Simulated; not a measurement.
# La2S3: what a guessed cell relaxes into, part 2 of 3

Aim: relax a trial structure of La2S3 and see where it ends.

DFT PBE, scalar-relativistic, plane waves, PAW.

**4. Relaxation on the finer mesh**

The end of the coarse run is made exact in the group found at a tolerance of 0.06 Å and reduced to its primitive cell.

File input.yaml:

```yaml
crystal:
  lattice:
    - [4.1580319565, 2.4006408694, 3.8089618]
    - [-4.1580319565, 2.4006408694, 3.8089618]
    - [0.0, -4.8012817388, 3.8089618]
  atoms:
    - { symbol: La, position: [0.7400923225, 0.7400923225, 0.7400923225] }
    - { symbol: La, position: [0.2599076775, 0.2599076775, 0.2599076775] }
    - { symbol: S, position: [0.0, 0.5, 0.0] }
    - { symbol: S, position: [0.0, 0.0, 0.5] }
    - { symbol: S, position: [0.5, 0.0, 0.0] }
basis:
  ecutwfc: 420
kpoints:
  mp_grid: { grid: [6, 6, 6] }
hamiltonian:
  xc: pbe
scf:
  occupations: { method: gaussian, width: 0.02 }
output:
  forces: true
  stress: true
  eigenvalues: true
  write_density: true
  write_potential: true
  elf: true
  volumetric_format: npy
relax:
  adjacent_minimum: "off"
  f_tol: 0.01
  max_steps: 80
  cell: { stress_tol: 0.05 }
```

Launch:

```bash
$ dft run input.yaml --threads 1 --pin off --max-ram 2048MiB --backend cpu --events-out ev --progress --plain --runs-dir out
```

The program printed:

```text
Warning: RAYON_NUM_THREADS=1 ignored (pool sized by the plan → 1); use --threads N
Engine: dft, aarch64-unknown-linux-gnu
Pseudopotentials: kind: paw
Pseudopotential: La, paw, valence charge 11, recommended cutoff 420 eV (normal), La.paw
Pseudopotential: S, paw, valence charge 6, recommended cutoff 420 eV (normal), S.paw
Functional definition: PBE
  parameter kappa = 0.804
  parameter beta = 0.06672455060314922
  exchange = pbe_x(kappa = kappa, mu = beta*pi^2/3)
  correlation = pbe_c(beta = beta)
Crystal: 5 atoms, lattice volume = 228.125 Å³
Basis set: ecut = 420 eV, 4447 PW (Γ), exchange–correlation on 90×90×90 points (8 copies of the dense FFT grid, shifted against one another)
Bands: 25, of which v1, the nominal top of the filled ones, is band 20 counted from 1 (19 counted from 0)
Symmetry: 12 space group operations
Space group: R-3m (ITA 166), of the structure as read, at distance tolerance 6.1e-5 Å
k-points: 32 of 216
Non-local potential: La, projectors of the file, l = 0: 3, l = 1: 2, l = 2: 2, l = 3: 3
Non-local potential: S, projectors of the file, l = 0: 2, l = 1: 2, l = 2: 2
PAW form: soft (Blöchl's): semilocal exchange-correlation on the pseudo side does not see the compensation charge
PAW one-centre angular grid: La, 590 points (default); XC on 64 Gauss nodes
PAW one-centre angular grid: S, 110 points (default); XC on 64 Gauss nodes
Initial density: superposition of atomic densities (neutral atoms: chi_scale 0, normalization atom), corrected by the library's trained network
Initial wavefunctions: pseudopotential atomic-orbital guess
Functional: x = pbe(κ = 0.804, μ = 0.2195149727645171), c = pbe(β = 0.06672455060314922)
SCF iter   1: F=—  HF=-15213.044893 eV  |F-HF|=—  |Δ(HF+E_count)|=         —  Δρ=2.27e-3  dr2=2.09e-2  ethr=1.77e-3  ⟨swp⟩=12.6  Hψ=6054  notcnv=0
preconditioner: auto → Resta (q_TF=auto, 2.041 Å⁻¹)  ε∞=3.1  [insulator: Δε(μ)=1.800 eV  Ē_g=10.219 eV  σ=0.020 eV  W_gap=1.00  n_scr=26 (ndim 8)  ℏωp=14.8 eV  f_vac=0.125  D(μ)=0.00/eV (n_scr^D=0)  ε∞_Penn≈3.1]
SCF iter   2: F=—  HF=-15213.048904 eV  |F-HF|=—  |Δ(HF+E_count)|=   4.01e-3  Δρ=1.03e-3  dr2=5.18e-3  ethr=5.22e-5  ⟨swp⟩=6.0  Hψ=2100  notcnv=0  defer=34
SCF iter   3: F=—  HF=-15213.053738 eV  |F-HF|=—  |Δ(HF+E_count)|=   4.83e-3  Δρ=5.44e-4  dr2=1.86e-3  ethr=1.30e-5  ⟨swp⟩=3.3  Hψ=1275  notcnv=0  defer=32
SCF iter   4: F=—  HF=-15213.056816 eV  |F-HF|=—  |Δ(HF+E_count)|=   3.08e-3  Δρ=1.21e-4  dr2=9.87e-5  ethr=4.65e-6  ⟨swp⟩=4.1  Hψ=1507  notcnv=0  defer=33
SCF iter   5: F=—  HF=-15213.057086 eV  |F-HF|=—  |Δ(HF+E_count)|=   2.69e-4  Δρ=3.08e-5  dr2=3.78e-6  ethr=2.47e-7  ⟨swp⟩=2.4  Hψ=1442  notcnv=0  defer=32
SCF iter   6: F=—  HF=-15213.057091 eV  |F-HF|=—  |Δ(HF+E_count)|=   5.03e-6  Δρ=7.82e-6  dr2=3.23e-7  ethr=9.44e-9  ⟨swp⟩=2.4  Hψ=1376  notcnv=0  defer=32
SCF iter   7: F=-15213.057091 eV  HF=-15213.057091 eV  |F-HF|=1.47e-8  |Δ(HF+E_count)|=   4.28e-7  Δρ=2.47e-6  dr2=2.07e-8  ethr=2.50e-10  ⟨swp⟩=27.9  Hψ=7895  notcnv=0
SCF 1 converged in 7 iterations: F = -15213.057091 eV  dr2 = 2.07e-8
relax step   1: F+E_penalty+E_count = -15213.05709123 eV  Δ(F+E_penalty+E_count) = +0.000e0 eV  max|allowed force component| = 9.723e-3 eV/Å  Δτ_max = 0.0000 Å  P = +0.159 GPa  Ω = 228.125 Å³  (7 SCF iters, dr2 threshold 1.00e-7 eV, accepted)
Crystal: 5 atoms, lattice volume = 231.476 Å³
Basis set: ecut = 420 eV, 4525 PW (Γ), exchange–correlation on 90×90×90 points (8 copies of the dense FFT grid, shifted against one another)
Initial density: handed on by an earlier stage of this run
Initial wavefunctions: those handed on with the density
iter 1 solved again at ethr=7.85e-6 eV; its pass at ethr=3.10e-3 eV (dr2=3.14e-3 eV) is discarded
SCF iter   1: F=—  HF=-15213.062149 eV  |F-HF|=—  |Δ(HF+E_count)|=         —  Δρ=9.16e-4  dr2=3.15e-3  ethr=7.85e-6  ⟨swp⟩=2.1  Hψ=7536  notcnv=0
preconditioner: auto → Resta (q_TF=auto, 2.036 Å⁻¹)  ε∞=3.1  [insulator: Δε(μ)=1.921 eV  Ē_g=10.199 eV  σ=0.020 eV  W_gap=1.00  n_scr=26 (ndim 8)  ℏωp=14.6 eV  f_vac=0.160  D(μ)=0.00/eV (n_scr^D=0)  ε∞_Penn≈3.1]
SCF iter   2: F=—  HF=-15213.061979 eV  |F-HF|=—  |Δ(HF+E_count)|=   1.71e-4  Δρ=4.81e-4  dr2=7.16e-4  ethr=7.85e-6  ⟨swp⟩=2.5  Hψ=1182  notcnv=0  defer=1
SCF iter   3: F=—  HF=-15213.062308 eV  |F-HF|=—  |Δ(HF+E_count)|=   3.30e-4  Δρ=1.80e-4  dr2=1.69e-4  ethr=1.79e-6  ⟨swp⟩=3.7  Hψ=1428  notcnv=0  defer=1
SCF iter   4: F=—  HF=-15213.062534 eV  |F-HF|=—  |Δ(HF+E_count)|=   2.26e-4  Δρ=5.26e-5  dr2=2.01e-5  ethr=4.22e-7  ⟨swp⟩=2.3  Hψ=1243  notcnv=0
SCF iter   5: F=—  HF=-15213.062588 eV  |F-HF|=—  |Δ(HF+E_count)|=   5.44e-5  Δρ=1.53e-5  dr2=2.35e-6  ethr=5.03e-8  ⟨swp⟩=2.1  Hψ=1345  notcnv=0
SCF iter   6: F=-15213.062593 eV  HF=-15213.062593 eV  |F-HF|=8.14e-8  |Δ(HF+E_count)|=   4.55e-6  Δρ=4.90e-6  dr2=1.11e-7  ethr=8.18e-10  ⟨swp⟩=19.6  Hψ=9615  notcnv=0
SCF 2 converged in 6 iterations: F = -15213.062593 eV  dr2 = 1.11e-7
relax step   2: F+E_penalty+E_count = -15213.06259310 eV  Δ(F+E_penalty+E_count) = -5.502e-3 eV  max|allowed force component| = 1.957e-2 eV/Å  Δτ_max = 0.0123 Å  P = +0.060 GPa  Ω = 231.476 Å³  energy of the carried Pulay correction = -3.994e-5 eV  (6 SCF iters, dr2 threshold 3.27e-7 eV, accepted)
Crystal: 5 atoms, lattice volume = 240.594 Å³
Basis set: ecut = 420 eV, 4735 PW (Γ), exchange–correlation on 90×90×90 points (8 copies of the dense FFT grid, shifted against one another)
iter 1 solved again at ethr=8.54e-5 eV; its pass at ethr=3.10e-3 eV (dr2=3.41e-2 eV) is discarded
SCF iter   1: F=—  HF=-15213.059675 eV  |F-HF|=—  |Δ(HF+E_count)|=         —  Δρ=3.44e-3  dr2=3.69e-2  ethr=8.54e-5  ⟨swp⟩=2.7  Hψ=7353  notcnv=0  defer=1
preconditioner: auto → Resta (q_TF=auto, 2.023 Å⁻¹)  ε∞=3.0  [insulator: Δε(μ)=2.158 eV  Ē_g=10.276 eV  σ=0.020 eV  W_gap=1.00  n_scr=26 (ndim 8)  ℏωp=14.4 eV  f_vac=0.202  D(μ)=0.00/eV (n_scr^D=0)  ε∞_Penn≈3.0  vacuum switching on, ρ_ref=7.7e-3 e/Å³]
SCF iter   2: F=—  HF=-15213.064037 eV  |F-HF|=—  |Δ(HF+E_count)|=   4.36e-3  Δρ=1.73e-3  dr2=7.09e-3  ethr=8.54e-5  ⟨swp⟩=6.6  Hψ=1749  notcnv=0  defer=3
SCF iter   3: F=—  HF=-15213.068205 eV  |F-HF|=—  |Δ(HF+E_count)|=   4.17e-3  Δρ=5.84e-4  dr2=1.28e-3  ethr=1.77e-5  ⟨swp⟩=7.7  Hψ=2066  notcnv=0  defer=11
SCF iter   4: F=—  HF=-15213.068589 eV  |F-HF|=—  |Δ(HF+E_count)|=   3.85e-4  Δρ=1.39e-4  dr2=1.09e-4  ethr=3.20e-6  ⟨swp⟩=4.2  Hψ=1542  notcnv=0  defer=19
SCF iter   5: F=—  HF=-15213.068681 eV  |F-HF|=—  |Δ(HF+E_count)|=   9.17e-5  Δρ=3.60e-5  dr2=8.47e-6  ethr=2.73e-7  ⟨swp⟩=2.3  Hψ=1308  notcnv=0  defer=19
SCF iter   6: F=—  HF=-15213.068684 eV  |F-HF|=—  |Δ(HF+E_count)|=   2.80e-6  Δρ=7.23e-6  dr2=1.60e-7  ethr=2.12e-8  ⟨swp⟩=2.0  Hψ=1271  notcnv=0  defer=19
SCF iter   7: F=-15213.068684 eV  HF=-15213.068684 eV  |F-HF|=7.04e-9  |Δ(HF+E_count)|=   2.30e-7  Δρ=1.44e-6  dr2=6.37e-9  ethr=2.84e-10  ⟨swp⟩=24.1  Hψ=8894  notcnv=0
SCF 3 converged in 7 iterations: F = -15213.068684 eV  dr2 = 6.37e-9
relax step   3: F+E_penalty+E_count = -15213.06868408 eV  Δ(F+E_penalty+E_count) = -6.091e-3 eV  max|allowed force component| = 5.853e-2 eV/Å  Δτ_max = 0.0581 Å  P = +0.243 GPa  Ω = 240.594 Å³  energy of the carried Pulay correction = -1.457e-4 eV  (7 SCF iters, dr2 threshold 1.13e-7 eV, accepted)
[... 11 lines left out ...]
relax step   4: F+E_penalty+E_count = -15213.07072459 eV  Δ(F+E_penalty+E_count) = -2.041e-3 eV  max|allowed force component| = 2.472e-2 eV/Å  Δτ_max = 0.0175 Å  P = +0.008 GPa  Ω = 245.040 Å³  energy of the carried Pulay correction = -1.968e-4 eV  (6 SCF iters, dr2 threshold 2.49e-7 eV, accepted)
[... 13 lines left out ...]
relax step   5: F+E_penalty+E_count = -15213.07290760 eV  Δ(F+E_penalty+E_count) = -2.183e-3 eV  max|allowed force component| = 3.312e-2 eV/Å  Δτ_max = 0.0454 Å  P = -0.037 GPa  Ω = 251.120 Å³  energy of the carried Pulay correction = -2.659e-4 eV  (7 SCF iters, dr2 threshold 3.82e-8 eV, accepted)
[... 12 lines left out ...]
relax step   6: F+E_penalty+E_count = -15213.07426339 eV  Δ(F+E_penalty+E_count) = -1.356e-3 eV  max|allowed force component| = 2.628e-2 eV/Å  Δτ_max = 0.1057 Å  P = -0.098 GPa  Ω = 264.193 Å³  energy of the carried Pulay correction = -4.091e-4 eV  (7 SCF iters, dr2 threshold 6.86e-8 eV, accepted)
[... 11 lines left out ...]
relax step   7: F+E_penalty+E_count = -15213.07476112 eV  Δ(F+E_penalty+E_count) = -4.977e-4 eV  max|allowed force component| = 3.450e-3 eV/Å  Δτ_max = 0.0094 Å  P = -0.006 GPa  Ω = 261.539 Å³  energy of the carried Pulay correction = -3.812e-4 eV  (6 SCF iters, dr2 threshold 4.32e-8 eV, accepted)
[... 14 lines left out ...]
relax step   8: F+E_penalty+E_count = -15213.07489340 eV  Δ(F+E_penalty+E_count) = -1.323e-4 eV  max|allowed force component| = 2.425e-4 eV/Å  Δτ_max = 0.0179 Å  P = -0.001 GPa  Ω = 259.324 Å³  energy of the carried Pulay correction = -3.573e-4 eV  (9 SCF iters, accepted)
Initial wavefunctions: pseudopotential atomic-orbital guess (no wavefunctions were taken with the density)
iter 1 solved again at ethr=3.81e-7 eV; its pass at ethr=3.10e-3 eV (dr2=1.52e-4 eV) is discarded
SCF iter   1: F=—  HF=-15213.075744 eV  |F-HF|=—  |Δ(HF+E_count)|=         —  Δρ=4.54e-5  dr2=7.49e-7  ethr=3.81e-7  ⟨swp⟩=9.8  Hψ=8927  notcnv=1  defer=3
preconditioner: auto → Resta (q_TF=auto, 1.998 Å⁻¹)  ε∞=2.8  [insulator: Δε(μ)=2.079 eV  Ē_g=10.219 eV  σ=0.020 eV  W_gap=1.00  n_scr=32 (ndim 8)  ℏωp=13.8 eV  f_vac=0.233  D(μ)=0.00/eV (n_scr^D=0)  ε∞_Penn≈2.8]
SCF iter   2: F=—  HF=-15213.075876 eV  |F-HF|=—  |Δ(HF+E_count)|=   1.33e-4  Δρ=2.35e-5  dr2=2.14e-7  ethr=1.87e-9  ⟨swp⟩=2.6  Hψ=1500  notcnv=0  defer=3
SCF iter   3: F=—  HF=-15213.075879 eV  |F-HF|=—  |Δ(HF+E_count)|=   3.06e-6  Δρ=2.95e-6  dr2=3.74e-8  ethr=5.35e-10  ⟨swp⟩=2.0  Hψ=1427  notcnv=0  defer=2
SCF iter   4: F=—  HF=-15213.075879 eV  |F-HF|=—  |Δ(HF+E_count)|=   4.94e-9  Δρ=6.39e-7  dr2=5.15e-10  ethr=9.36e-11  ⟨swp⟩=3.0  Hψ=1452  notcnv=0  defer=2
SCF iter   5: F=-15213.075879 eV  HF=-15213.075879 eV  |F-HF|=6.55e-11  |Δ(HF+E_count)|=  5.26e-10  Δρ=1.82e-7  dr2=4.36e-11  ethr=1.00e-12  ⟨swp⟩=16.7  Hψ=5719  notcnv=0
SCF 9 converged in 5 iterations: F = -15213.075879 eV  dr2 = 4.36e-11
relax step   9: F+E_penalty+E_count = -15213.07587948 eV  Δ(F+E_penalty+E_count) = -9.861e-4 eV  max|allowed force component| = 3.466e-4 eV/Å  Δτ_max = 0.0000 Å  P = +0.008 GPa  Ω = 259.324 Å³  stress off target by 1.69e-2 GPa  SCF on the basis re-selected at this cell (its energy is not comparable with the rows above)  (5 SCF iters)
basis re-selected at this cell: Δ(F+E_penalty+E_count) = -9.861e-4 eV, ΔP = +0.009 GPa vs the last step (what re-selecting the basis moved, of the pressure what is left beyond the Pulay correction that the steps carried, after the strain that the cell walked since its last selection, with what the two solves' SCF thresholds leave and, on support functions, any second-order correction that the steps lacked; it is no measure of the basis error at this ecutwfc). This SCF's stress stands 1.69e-2 GPa from its target on what of the cell is left free (relax.cell.stress_tol is 5.00e-2 GPa) and its largest allowed force component is 3.47e-4 eV/Å (relax.f_tol is 1.00e-2 eV/Å): within both
WARN: The input density's exchange-correlation potential varies sharply where the density is thin. Do not read a vacuum level from v_tot or v_xc, or from such a field of the output density. On a cell that repeats whose density bears no net charge and no dipole along the vacuum's axis use v_es (v_loc + v_h of the components); under efield.dipole_correction with no amplitude use v_es + v_field, which holds any external_charges[].barrier, or the levels of the report's work_function block, which leave it out; under a non-zero efield.amplitude the vacuum is tilted and has no level; on a cell that repeats and bears such a dipole with no correction it is tilted too, and efield.dipole_correction with no amplitude gives each side of its ramp a level where efield: is served; in a cell that repeats whose density bears a net charge (total_charge, or a fill off its count) it is curved and has none; of a slab under crystal.periodic whose density bears no net charge use v_es, which has a level on each side, short of where the two are joined; of another it falls or rises all the way out and has none; of a slab beside external_charges read slab_vacuum_level instead, which it has where they leave it neutral. The grid or the basis barely resolves most such structure, and the values can differ between equally converged runs; as a rule a tighter scf.convergence.dr2_threshold does not remove it. Where the density itself ripples (under the LDA too) a higher basis.ecutwfc lessens it. The files hold the spikes' plane waves up to the density's cutoff. Files: v_tot and the like, and their columns of v_z.tsv (output.write_potential); v_xc and the like, and their columns of v_comp_z.tsv (output.write_potential_components); where files of the output density stand in their place, no point of their own thin density is over the threshold below, and this is of outcome.potential() and, of a run that writes arrays (npy), the arrays of these names. Measured: with its Gaussian average of σ = 0.25 Å subtracted twice, the exchange-correlation potential is over 0.1 eV at 328 of the grid points where the equally averaged density (valence and model cores) is under 1e-3 e/Å³, and 1.24 eV at the most among them, at an averaged density of 7.0e-4 e/Å³. See output.write_potential in the manual, Limitations
SCF converged after 5 iterations
Free energy (F): -15213.075879 eV
Harris-Foulkes:  -15213.075879 eV  (|F-HF|=6.55e-11)
Internal energy: -15213.075879 eV  (E = F + TS)
E sigma→0 (E₀):  -15213.075879 eV
Fermi energy:    2.428901 eV
--- Per-component energies (eV) ---
  E_band       = -331.261975
  E_kinetic    = 702.992768
  E_local      = -2185.294466  (includes V_loc(G=0)·N_el)
  E_nonlocal   = 278.823714
  E_hartree    = 785.581113
  E_xc         = -568.565452
  E_vxc        = -554.929114  (∫ρ·V_xc dr)
  E_paw        = -12635.699699  (= ΣΔE_a)
  E_vpaw       = -144.017085  (= ΣTr[D̂ρ^β])
  E_aug_tail   = 0.000005  (compensation charges beyond the density's cutoff)
  E_ewald      = -1590.913862
  E_smearing   = -0.000000  (= −TS)
  E_closure    = -0.000000  (closes the sum)
  Σ components = -15213.075879   (vs F -15213.075879, Δ=0.00e0)
--- Forces (eV/Å), atoms counted from 1 ---
  atom   1  La     0.00000000    -0.00000000     0.00034660
  atom   2  La    -0.00000000     0.00000000    -0.00034660
  atom   3  S      0.00000000     0.00000000     0.00000000
  atom   4  S      0.00000000    -0.00000000     0.00000000
  atom   5  S     -0.00000000    -0.00000000    -0.00000000
  max |Σ_I F_I| component: 5.78e-19 eV/Å
--- Stress (GPa, compression-positive) ---
        0.003586      -0.000000      -0.000000
       -0.000000       0.003586       0.000000
        0.000000      -0.000000       0.016899
  P = ⅓ Tr σ = 0.0080 GPa (0.080 kbar)
--- Band table (eV; the first three rows and the last of 32) ---
  k-point 0: bands = ["-30.2129", "-30.2075", "-14.2872", "-14.2872", "-14.1492", "-14.0816", "-14.0499", "-14.0499", "-8.7450", "-8.2395", "-8.2395", "-0.1474", "-0.0812", "-0.0812", "0.3001", "0.3001", "1.1969", "1.2228", "1.3418", "1.3418", "3.4685", "4.3875", "4.4380", "4.4380", "4.5015"]
  k-point 1: bands = ["-30.2125", "-30.2079", "-14.2858", "-14.2785", "-14.1554", "-14.0814", "-14.0550", "-14.0512", "-8.7131", "-8.2685", "-8.2408", "-0.1587", "-0.0577", "-0.0347", "0.3018", "0.3265", "1.1412", "1.1498", "1.2546", "1.3059", "3.6079", "4.3934", "4.4409", "4.4791", "4.5033"]
  k-point 2: bands = ["-30.2117", "-30.2087", "-14.2830", "-14.2555", "-14.1741", "-14.0806", "-14.0648", "-14.0538", "-8.6313", "-8.3447", "-8.2434", "-0.2141", "0.0215", "0.0621", "0.3453", "0.4327", "0.8931", "0.9479", "1.1527", "1.2881", "3.9347", "4.3952", "4.4345", "4.4897", "4.5120"]
  k-point 31: bands = ["-30.2123", "-30.2080", "-14.2834", "-14.2834", "-14.1484", "-14.0870", "-14.0582", "-14.0582", "-8.6650", "-8.2689", "-8.2689", "-0.3476", "-0.0767", "-0.0767", "0.5349", "0.7085", "0.7085", "1.1608", "1.1608", "1.3893", "4.0827", "4.4476", "4.4476", "4.5074", "4.5074"]
--- Relaxed structure (8 steps of the walk, 8 accepted, 1 SCFs on fresh bases) ---
  F+E_penalty+E_count = -15213.07587948 eV   max|allowed force component| = 3.466e-4 eV/Å   (the final SCF, on the basis selected at the relaxed cell)
  cell:  # Å, volume = 259.3241 Å³
    - [4.280416392260582, 2.4712995563153335, 4.085829910170933]
    - [-4.280416392260582, 2.4712995563153335, 4.085829910170933]
    - [2.5398966382220563e-34, -4.942599112630667, 4.085829910170933]
  atoms:
    - { symbol: La, position: [0.7586287008053036, 0.7586287008053036, 0.7586287008053036] }
    - { symbol: La, position: [0.24137129919469627, 0.24137129919469627, 0.24137129919469627] }
    - { symbol: S, position: [2.7755575615628914e-17, 0.5, -2.7755575615628914e-17] }
    - { symbol: S, position: [-2.7755575615628914e-17, -2.7755575615628914e-17, 0.5] }
    - { symbol: S, position: [0.5, 2.7755575615628914e-17, -2.7755575615628914e-17] }
```

Run time: 2.2 min. Hardware: 1 thread of Arm Neoverse V2, shared host; peak memory 0.54 GiB.

The steps of the relaxation:

| step | E - E(step 1) (eV/cell) | largest force component (eV/Å) | pressure (GPa) | volume (Å³) |
| --- | --- | --- | --- | --- |
| 1 | 0.0000 | 0.0097 | 0.16 | 228.13 |
| 2 | -0.0055 | 0.0196 | 0.06 | 231.48 |
| 3 | -0.0116 | 0.0585 | 0.24 | 240.59 |
| 4 | -0.0136 | 0.0247 | 0.01 | 245.04 |
| 5 | -0.0158 | 0.0331 | -0.04 | 251.12 |
| 6 | -0.0172 | 0.0263 | -0.10 | 264.19 |
| 7 | -0.0177 | 0.0034 | -0.01 | 261.54 |
| 8 | -0.0178 | 0.0002 | 0.00 | 259.32 |
| 9 | -0.0188 | 0.0003 | 0.01 | 259.32 |

Step 1 is the start. Step 9 repeats the geometry before it on a plane-wave basis chosen anew for that cell, so its energy need not be comparable with the rows above.

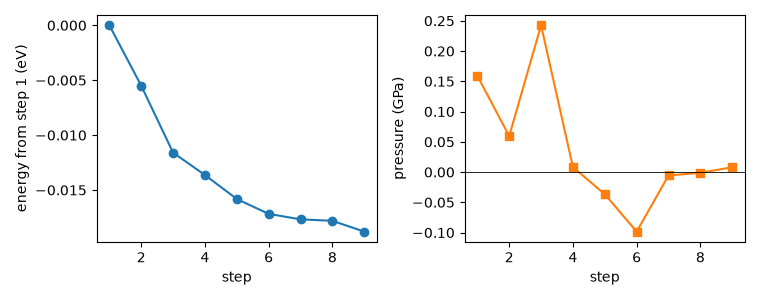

Energy and pressure along the relaxation.

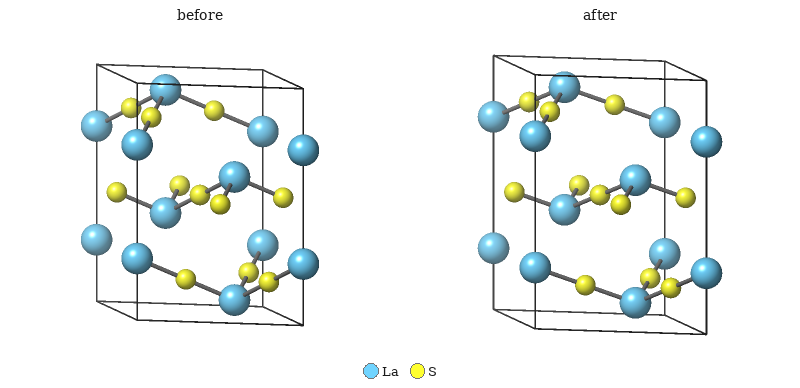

Before and after, at one scale.

Lengths and angles in the start's conventional setting:

|  | before | after | change |
| --- | --- | --- | --- |
| a (Å) | 8.316 | 8.561 | +2.9 % |
| b (Å) | 8.316 | 8.561 | +2.9 % |
| c (Å) | 11.427 | 12.257 | +7.3 % |
| volume (Å³/atom) | 45.63 | 51.86 | +13.7 % |
| shortest distance (Å) | 2.626 | 2.635 | +0.3 % |
| space group (0.01 Å) | R-3m | R-3m | same |

The end holds layers, chains or molecules that no bond joins, and this functional has no dispersion term, so the space between them comes out too large.

Forces and stress were held to the start's 12 operations: a distortion of lower symmetry was not tested.

Axes a, b and c in the maps are those of this run's conventional cell (a, b, c = 8.561, 8.561, 12.257 Å).

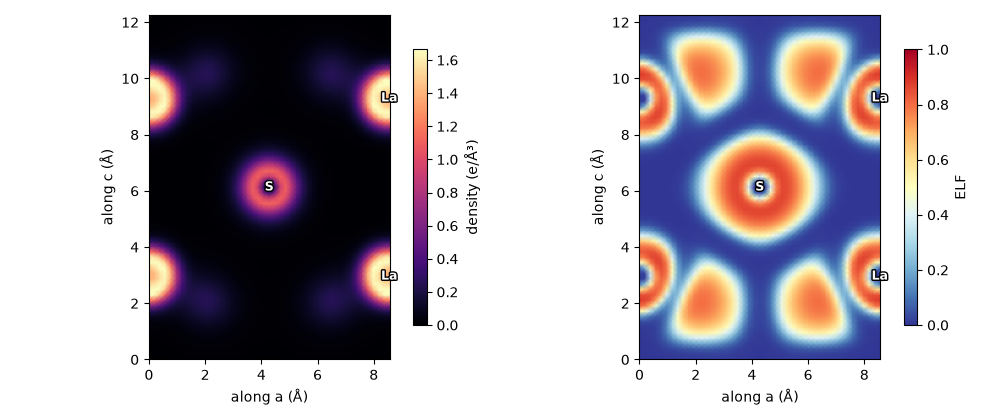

Density (left) and ELF (right) in a lattice plane of the grid's cell (edges 8.56 and 12.26 Å, at 0.000 of the third edge), which holds La and S. Only atoms in the plane are labelled. Both are smooth fields of the valence electrons: close to the nuclei they are not physical.

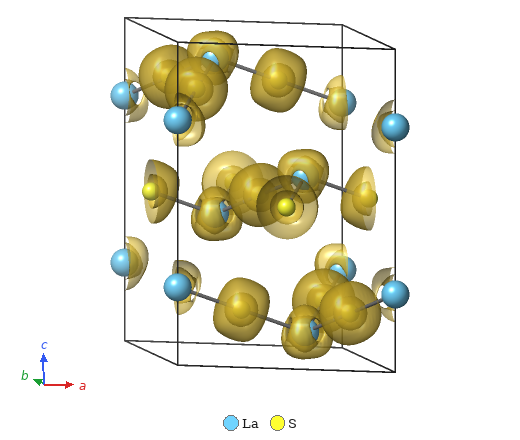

Surface of ELF = 0.81, drawn in one cell.

Maxima of ELF outside the ion cores: 0.87 in the shell around S, 0.9 Å from S.

[end of part 2 of 3]
